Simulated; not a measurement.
Single-point calculation, with input and output: CH$_{6}$BNS

CH$_{6}$BNS, computed with RKS PBE0-D4/def2-TZVPP.

The geometry is a transition state. The reaction was set up to form S2–H5 and to break B1–S2 and N3–H5 (atoms counted from 1 in the order of the input); sticks are drawn by distance alone. The geometry comes from this level: PBE0-D4/def2-TZVP.

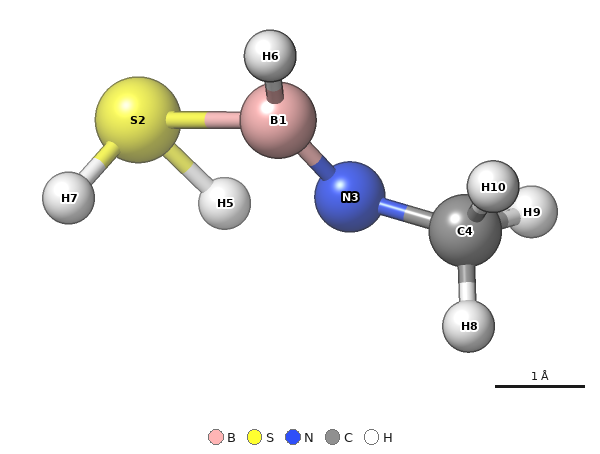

The input geometry (ball-and-stick view, seen at a tilt; atoms are numbered from 1 in the order of the input). Bond lengths as drawn: B–H 1.19 Å, B–N 1.33 Å, B–S 2.04 Å, C–H 1.10 Å, C–N 1.44 Å and H–S 1.35 to 1.41 Å.

## The input
```yaml
crystal:
  periodic: [false, false, false]
  atoms:
    - {symbol: B, position_ang: [0.146457, -0.981790, -0.061856]}
    - {symbol: S, position_ang: [1.533042, -1.154685, -1.548477]}
    - {symbol: N, position_ang: [-0.143467, 0.315438, -0.129159]}
    - {symbol: C, position_ang: [-1.101083, 1.010600, 0.683542]}
    - {symbol: H, position_ang: [1.135914, 0.188459, -1.358713]}
    - {symbol: H, position_ang: [-0.129222, -1.989448, 0.514366]}
    - {symbol: H, position_ang: [2.650977, -1.060900, -0.804275]}
    - {symbol: H, position_ang: [-0.610861, 1.815276, 1.242806]}
    - {symbol: H, position_ang: [-1.860214, 1.487690, 0.053844]}
    - {symbol: H, position_ang: [-1.621444, 0.369359, 1.408023]}
basis:
  gaussian: {orbitals: def2-TZVPP}
hamiltonian: {xc: pbe0, dispersion: d4}
output: {orbitals: {seedname: orbitals}}
```

Hardware: 4 threads of Intel Xeon @ 2.50GHz, 180 GiB of memory available, shared host.

Command:
```bash
dft run in.yaml --threads 4 --pin off --events-out ev --progress --plain --max-ram 9574MiB
```

## The program's output
```
Functional definition: PBE0
  name "PBE0"
  cite "Adamo & Barone, J. Chem. Phys. 110, 6158 (1999) doi:10.1063/1.478522"
  cite "Perdew, Burke & Ernzerhof, Phys. Rev. Lett. 77, 3865 (1996) doi:10.1103/PhysRevLett.77.3865"
  parent pbe
  parameter a = 0.25
  parameter kappa = 0.804
  parameter beta = 0.06672455060314922
  exchange = (1 - a)*pbe_x(kappa = kappa, mu = beta*pi^2/3) + a*exact_x
  correlation = pbe_c(beta = beta)
1173 factors; their error is unknown
mean field evaluation 1: about -14118.7545 eV, gradient 6.7e1 eV
mean field evaluation 2: about -14046.0135 eV, gradient 1.6e2 eV
mean field evaluation 4: about -14128.9635 eV, gradient 1.2e1 eV
mean field evaluation 8: about -14129.2351 eV, gradient 2.0e-1 eV
mean field evaluation 16: about -14129.2420 eV, gradient 1.8e-4 eV
mean field -14129.24196683 eV, -519.2400651369 hartree, gradient 6.1e-5 eV, S^2 0.000000; 0 other end points of the search recorded, 0 dependent functions left out
reference -14129.24199882 eV, -519.2400663125 hartree; 20, 20 occupied and 199, 199 virtual orbitals, 1173 factors
Total energy: -14129.38914942 eV, -519.2454739971 hartree
```

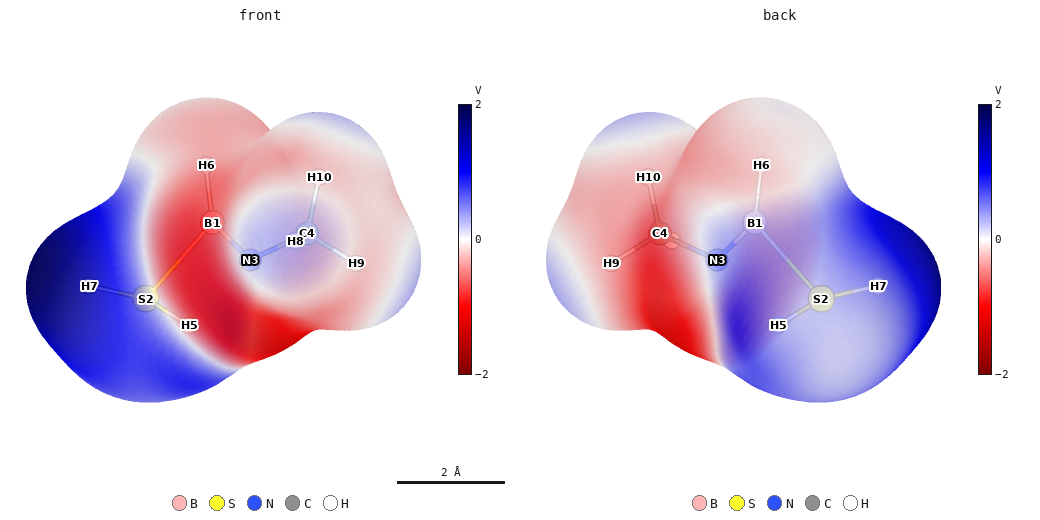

The electrostatic potential painted on the density surface at 0.002 e/bohr³, seen at a tilt and from behind; the colour scale runs from red (negative) to blue (positive). A positive charge is drawn to the negative regions and a negative charge to the positive ones.

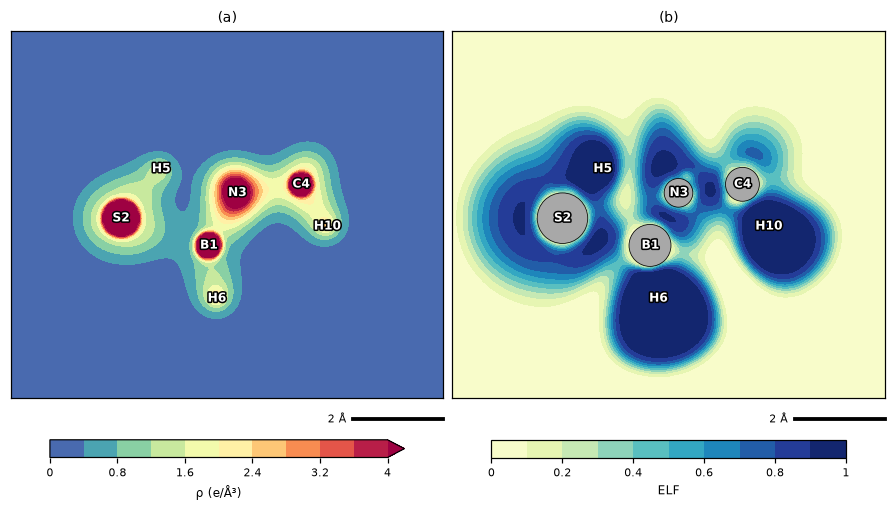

(a) total electron density; (b) electron localisation function on the plane of atoms S2, B1 and H6. Grey discs, where drawn, cover atomic cores. The section cuts through B, S, N, C and H sites. B–N (1.33 Å): ρ at the midpoint is about 2.2 e/Å³; the ELF peaks at about 0.90 between the atoms, which marks a polar covalent bond. B–S (2.04 Å): ρ at the midpoint is about 0.79 e/Å³, with its minimum of 0.58 e/Å³ about 0.6 Å from B; the ELF peaks at about 0.90 between the atoms, which marks localised, shared-pair bonding.

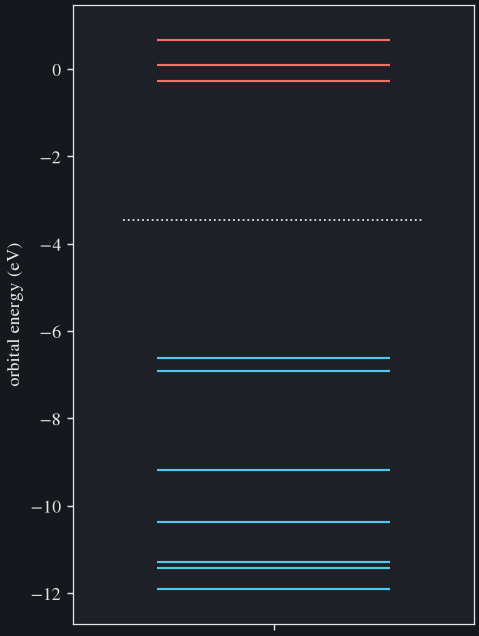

Orbital energies near the frontier; the dotted line parts filled from empty levels, and levels within 0.02 eV of each other stand side by side. Highest filled −6.62 eV, lowest empty −0.28 eV, 6.34 eV apart.

## Summary

| quantity | value |
| --- | --- |
| outcome | converged |
| total energy | −14129.3891 eV |
| mean-field energy | −14129.2420 eV |
| dispersion energy | −0.1472 eV |
| SCF solution under orbital rotations | stable |
| HOMO | −6.62 eV |
| LUMO | −0.28 eV |
| wall time | 3.6 s (CPU time 12 s) |
| peak memory | 0.43 GiB |
